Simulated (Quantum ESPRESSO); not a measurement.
# Which axis? Three views of CdGeAs₂

CdGeAs₂ in the tetragonal space group I4̄2d, with a = 5.978 Å and c = 11.320 Å. This is the relaxed structure, by vdW-DF in Quantum ESPRESSO.

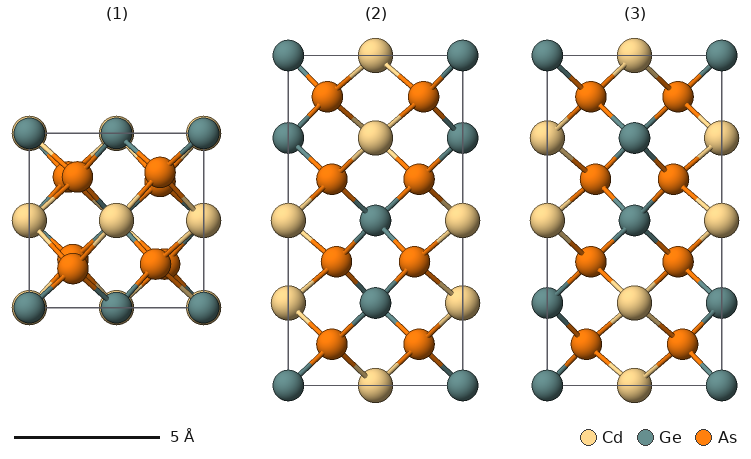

## Exercises

1. Which panel looks down c?

## Answers

1. Panel (1). Down c the outline of a tetragonal cell is a square, 5.98 Å on a side. The other two show rectangles of 5.98 by 11.32 Å.

Atoms that lie behind one another merge in such a view: the 31 balls drawn show at 23 places down a, 23 places down b and 17 places down c.

The run (Quantum ESPRESSO's pw.x, cell relaxation, vdW-DF-cx, CdGeAs2, 8 atoms, k-mesh 6×6×6, cutoff 612.3 eV) took 8.6 min on 4 MPI ranks of Intel Xeon Platinum 8488C (Sapphire Rapids), shared host.

[This study's Quantum ESPRESSO runs used version 7.5.]
